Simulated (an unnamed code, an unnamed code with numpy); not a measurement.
# Carriers in Ge, part 3 of 3

Aim: where do the bands of Ge have their extrema, how heavy are electrons and holes, and what Seebeck coefficient follows?

unnamed code; DFT r2SCAN, scalar-relativistic, plane waves, PAW; PAW set soft_1.

So far, gap on the ground-state mesh (eV): step 2 (a first look on a coarse mesh) 0.443; step 3 (relaxing cell and atoms, k-mesh 10×10×10, smearing width 0.02 eV) 0.365; step 8 (k-mesh 10×10×10, smearing width 0.01 eV, other band count) 0.365.

## Step 9: Boltzmann transport at constant relaxation time (continued)

Rigid bands, constant relaxation time; rows that the mesh does not resolve are left out; x, y and z agree. Transport, by row, the first 40 of 42 rows:

| T (K) | doping (cm^-3, + holes) | mu - E_VBM (eV) | S x (uV/K) | sigma/tau x (1/(Ω m s)) | kappa_e/tau x (W/(m K s)) | S² sigma/tau x (W/(m K² s)) | R_H, B along z (cm³/C) | Lorenz number (1e-8 V²/K²) | conductivity mass (m_e) | minority/majority carriers | mean S with tau ~ 1/DOS (uV/K) |
| --- | --- | --- | --- | --- | --- | --- | --- | --- | --- | --- | --- |
| 300 | -1.00e21 | 0.9081 | -30.9 | 1.52e20 | 1.13e15 | 1.45e11 | -0.00554 | 2.49 | 0.186 | 8.00e-18 | 2.7 |
| 300 | -3.00e20 | 0.7024 | -37 | 5.98e19 | 4.33e14 | 8.17e10 | -0.0183 | 2.41 | 0.141 | 7.60e-14 | -14.1 |
| 300 | 1.00e17 | 0.1283 | 664.7 | 1.01e16 | 9.91e10 | 4.47e9 | 88.9 | 3.26 | 0.279 | 8.10e-4 | 515.1 |
| 300 | 1.00e18 | 0.0682 | 471.9 | 1.01e17 | 7.22e11 | 2.25e10 | 9.01 | 2.38 | 0.279 | 7.90e-6 | 396.1 |
| 300 | 3.00e18 | 0.0384 | 378.7 | 3.06e17 | 2.18e12 | 4.38e10 | 2.99 | 2.38 | 0.277 | 8.30e-7 | 303.1 |
| 300 | 1.00e19 | 0.0028 | 280.3 | 1.04e18 | 7.43e12 | 8.18e10 | 0.875 | 2.38 | 0.271 | 6.30e-8 | 203.4 |
| 300 | 3.00e19 | -0.0368 | 201.1 | 3.25e18 | 2.26e13 | 1.31e11 | 0.268 | 2.31 | 0.26 | 4.50e-9 | 125.9 |
| 300 | 1.00e20 | -0.0965 | 124 | 1.18e19 | 7.07e13 | 1.81e11 | 0.0693 | 2 | 0.239 | 1.40e-10 | 87.4 |
| 300 | 3.00e20 | -0.1929 | 55.6 | 3.61e19 | 2.39e14 | 1.11e11 | 0.0193 | 2.21 | 0.234 | 1.10e-12 | 40.2 |
| 300 | 1.00e21 | -0.412 | 23.5 | 1.01e20 | 7.36e14 | 5.55e10 | 0.00546 | 2.43 | 0.28 | 6.80e-17 | 8.4 |
| 600 | -1.00e21 | 0.8938 | -59.4 | 1.50e20 | 2.21e15 | 5.28e11 | -0.00552 | 2.46 | 0.188 | 1.40e-9 | 8.8 |
| 600 | -3.00e20 | 0.6878 | -81.9 | 5.79e19 | 8.22e14 | 3.88e11 | -0.0185 | 2.37 | 0.146 | 2.60e-7 | -27.7 |
| 600 | -1.00e20 | 0.5494 | -135.6 | 2.16e19 | 2.73e14 | 3.97e11 | -0.0575 | 2.11 | 0.13 | 1.10e-5 | -82.8 |
| 600 | -3.00e19 | 0.4518 | -217.8 | 6.93e18 | 8.36e13 | 3.29e11 | -0.202 | 2.01 | 0.122 | 2.50e-4 | -105.8 |
| 600 | -1.00e19 | 0.384 | -300.5 | 2.40e18 | 3.15e13 | 2.17e11 | -0.633 | 2.18 | 0.118 | 0.0027 | -132.5 |
| 600 | -3.00e18 | 0.3191 | -380.6 | 7.68e17 | 1.82e13 | 1.11e11 | -2.05 | 3.95 | - | 0.031 | -202.8 |
| 600 | -1.00e18 | 0.2708 | -377.3 | 3.34e17 | 2.47e13 | 4.76e10 | -4.29 | 12.3 | - | 0.2 | -263.7 |
| 600 | -1.00e17 | 0.2332 | -213.5 | 2.07e17 | 3.61e13 | 9.42e9 | -4.7 | 29.1 | - | 0.83 | -285.2 |
| 600 | 1.00e17 | 0.2238 | -138.8 | 1.93e17 | 3.83e13 | 3.72e9 | -4.05 | 33 | - | 0.84 | -280.3 |
| 600 | 1.00e18 | 0.1863 | 200.6 | 2.01e17 | 3.69e13 | 8.10e9 | 0.304 | 30.5 | - | 0.2 | -176.2 |
| 600 | 3.00e18 | 0.1386 | 399 | 3.74e17 | 2.26e13 | 5.95e10 | 1.72 | 10.1 | - | 0.032 | 126.4 |
| 600 | 1.00e19 | 0.0755 | 367 | 1.14e18 | 1.84e13 | 1.54e11 | 0.685 | 2.69 | 0.247 | 0.0029 | 273 |
| 600 | 3.00e19 | 0.0123 | 281.6 | 3.44e18 | 3.92e13 | 2.73e11 | 0.228 | 1.9 | 0.246 | 2.80e-4 | 219.9 |
| 600 | 1.00e20 | -0.0708 | 184.5 | 1.17e19 | 1.27e14 | 3.98e11 | 0.0644 | 1.82 | 0.241 | 1.70e-5 | 142.2 |
| 600 | 3.00e20 | -0.1825 | 102.6 | 3.48e19 | 4.16e14 | 3.66e11 | 0.0196 | 1.99 | 0.243 | 6.60e-7 | 73.4 |
| 600 | 1.00e21 | -0.405 | 49.6 | 1.00e20 | 1.41e15 | 2.46e11 | 0.00534 | 2.35 | 0.282 | 2.70e-9 | 21.3 |
| 900 | -1.00e21 | 0.8709 | -88 | 1.45e20 | 3.19e15 | 1.12e12 | -0.00556 | 2.45 | 0.195 | 1.20e-6 | 1.2 |
| 900 | -3.00e20 | 0.66 | -125.1 | 5.47e19 | 1.17e15 | 8.55e11 | -0.0188 | 2.37 | 0.155 | 6.20e-5 | -48.5 |
| 900 | -1.00e20 | 0.5142 | -187.3 | 2.03e19 | 4.07e14 | 7.11e11 | -0.0578 | 2.23 | 0.139 | 0.0012 | -114.4 |
| 900 | -3.00e19 | 0.396 | -266.9 | 6.56e18 | 1.73e14 | 4.67e11 | -0.191 | 2.93 | 0.131 | 0.018 | -174.3 |
| 900 | -1.00e19 | 0.3133 | -291.1 | 2.70e18 | 1.83e14 | 2.29e11 | -0.438 | 7.53 | - | 0.14 | -211.4 |
| 900 | -3.00e18 | 0.2616 | -212.6 | 1.69e18 | 2.48e14 | 7.66e10 | -0.534 | 16.3 | - | 0.51 | -210.1 |
| 900 | -1.00e18 | 0.244 | -154.6 | 1.52e18 | 2.71e14 | 3.63e10 | -0.484 | 19.8 | - | 0.8 | -195.5 |
| 900 | -1.00e17 | 0.2359 | -122.5 | 1.46e18 | 2.79e14 | 2.20e10 | -0.441 | 21.2 | - | 0.98 | -185.2 |
| 900 | 1.00e17 | 0.2341 | -115 | 1.46e18 | 2.81e14 | 1.92e10 | -0.43 | 21.4 | - | 0.98 | -182.6 |
| 900 | 1.00e18 | 0.2261 | -79.7 | 1.42e18 | 2.87e14 | 9.01e9 | -0.372 | 22.5 | - | 0.8 | -170 |
| 900 | 3.00e18 | 0.2086 | 2.2 | 1.39e18 | 2.92e14 | 7020000 | -0.218 | 23.4 | - | 0.51 | -136.4 |
| 900 | 1.00e19 | 0.1577 | 209.1 | 1.68e18 | 2.47e14 | 7.36e10 | 0.168 | 16.3 | - | 0.14 | 8.9 |
| 900 | 3.00e19 | 0.078 | 292 | 3.61e18 | 1.55e14 | 3.08e11 | 0.18 | 4.76 | 0.239 | 0.019 | 189.4 |
| 900 | 1.00e20 | -0.0308 | 223.8 | 1.14e19 | 2.08e14 | 5.73e11 | 0.0608 | 2.02 | 0.247 | 0.0015 | 173.1 |

Mean of the diagonal. Seebeck coefficient against p-type doping:

| p-type doping (cm^-3) | 300 K (μV/K) | 600 K (μV/K) | 900 K (μV/K) |
| --- | --- | --- | --- |
| 1.0e17 | 665 | -139 | -115 |
| 1.0e18 | 472 | 201 | -79.7 |
| 3.0e18 | 379 | 399 | 2.2 |
| 1.0e19 | 280 | 367 | 209 |
| 3.0e19 | 201 | 282 | 292 |
| 1.0e20 | 124 | 184 | 224 |
| 3.0e20 | 55.6 | 103 | 141 |
| 1.0e21 | 23.5 | 49.6 | 74.1 |

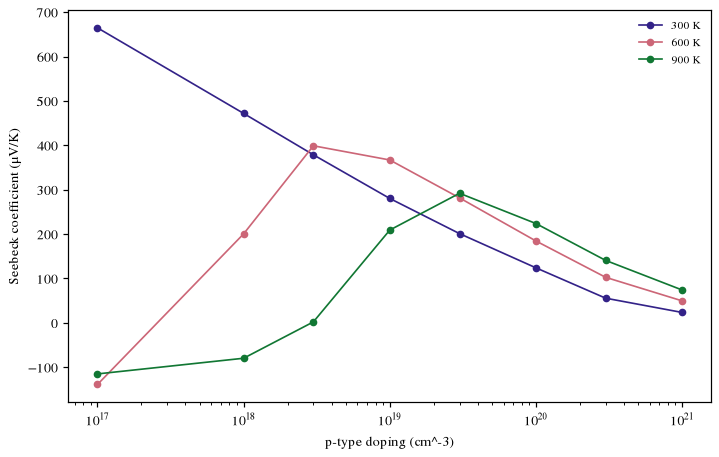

Seebeck coefficient against p-type doping.

Density of states against energy, zero at the valence-band maximum; read off at these points:

| energy (eV) | density of states (states/eV/cell) |
| --- | --- |
| -1.40 | 0.782 |
| -1.20 | 0.572 |
| -1.00 | 0.471 |
| -0.80 | 0.317 |
| -0.60 | 0.268 |
| -0.40 | 0.207 |
| -0.20 | 0.116 |
| 0.00 | 0.008 |
| 0.20 | 0 |
| 0.40 | 0.001 |
| 0.60 | 0.0860 |
| 0.80 | 0.116 |
| 1.00 | 0.344 |
| 1.20 | 0.592 |
| 1.40 | 0.792 |
| 1.50 | 1.01 |
| 1.56 | 1.10 |
| 1.60 | 1.08 |
| 1.80 | 1.27 |

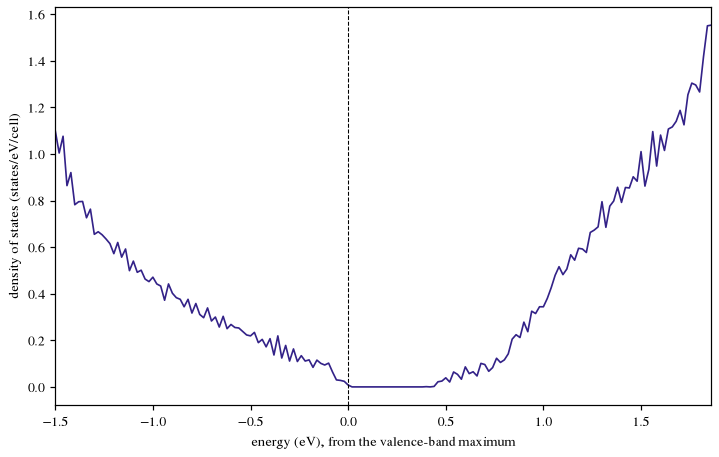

Density of states, plotted against energy.

The hot, lightly doped rows show conduction by both carriers. Its onset is set by the gap, which a semilocal level does not get right.

Settings: bands on 18×18×18 points, 1247 star functions (5 a point), sums on 108×108×108; no shift of the gap.

The thermal density-of-states mass of electrons, 0.097 mₑ, differs from 0.017 mₑ from the curvature and the valley count: further valleys within a few kT add their states.

## Step 10: Results

```json
{
  "gap": "0.365 eV, direct",
  "valence-band maximum": "Γ",
  "conduction-band minimum": "Γ",
  "electron masses (mₑ)": "0.0174, 0.0174, 0.0174",
  "hole masses along [100], from the top branch down (mₑ)": "0.212, 0.212, 0.0172",
  "hole masses along [111], from the top branch down (mₑ)": "0.488, 0.488, 0.0158",
  "Seebeck coefficient at 300 K, p-type 1e19 cm⁻³ (x, y, z)": "280, 280, 280 µV/K"
}
```

Ge has a direct gap of 0.36 eV at this level, from Γ to Γ, with conductivity masses of 0.017 mₑ (from the curvature) for electrons and 0.28 mₑ (thermal average) for holes. The conduction valley is nearly isotropic. It turns non-parabolic quickly (2.7 per eV), so the mass rises with filling. A second conduction valley lies only 0.074 eV higher and fills at high doping or temperature. The valence top is 3-fold degenerate, so holes have several branches whose masses depend on direction. Spin–orbit coupling, left out here, would split a branch off, which lowers the hole density of states and the p-type Seebeck coefficient. At low doping and high temperature, carriers excited across this gap cut the Seebeck coefficient and raise the Lorenz number. In a two-band k·p picture mₑ/m* = 1 + E_P/E_g, which gives a Kane energy of 21 eV: the mass scales with the gap, so a level that opens the gap makes the electrons heavier. Between 1e17 and 1e18 cm⁻³ the Seebeck coefficient of holes falls by 193 µV/K, the (k/e) ln 10 = 198 µV/K a decade of a non-degenerate gas. At 300 K and 1e18 cm⁻³ the holes give a Lorenz number of 2.38e-8 V²/K², against 1.86e-8 for one parabolic band: non-parabolic or further bands raise it, and so does an edge that the interpolation resolves poorly, so the value is rough. Semilocal functionals usually give gaps that are too small, and light masses that are too light along with them. Spin–orbit coupling is left out, which can shift and split bands of the heavier elements. The PAW files were made for PBE, whichever functional acts on the valence electrons.

Computed beside measured:

| quantity | measured | r2SCAN |
| --- | --- | --- |
| band gap (direct gap) (eV) | 0.807 | 0.36 (-0.44 eV) |

Measured values from arxiv:2109.02782 (2021).

**Verdict.** The band gap is off by -0.44 eV: a clear miss. Local and semilocal functionals usually give gaps below the measured ones. An optical gap can lie under the band gap by the exciton's binding. Zero-point and thermal motion shift the measured gap.

Wall times in the study that this comes from, which may hold more runs than are used here (unnamed code, r2SCAN, Ge, 2 atoms, cutoff 500 eV), all on 4 threads of Intel Xeon at 2.50GHz (Skylake/Cascade Lake), shared host:

| run | k-mesh | dense mesh | runs | wall time |
| --- | --- | --- | --- | --- |
| SCF | 6×6×6 | – | 1 | 2.1 s |
| cell relaxation | 10×10×10 | – | 2 | 6.3 to 11 s each |
| SCF, dense-mesh levels and bands, from a saved state | 10×10×10 | 18×18×18 | 1 | 8.2 s |
| SCF and states at listed k-points, from a saved state | 10×10×10 | – | 3 | 3 to 7.2 s each |

Each time is that of one step. Some steps read the files of earlier runs, which need not all be listed here.

[Launcher and loader lines and one remark on files are left out of these logs.]

[Logs are printed without paths, hosts, clocks, repeated set-up lines and the standing remarks that a program may print on its own settings, such as how far it seeks lower states.]

[Hosts, paths, dates, database ids (printed as entryN), source tags and the programs' standing remarks are cut or masked in the printed files.]
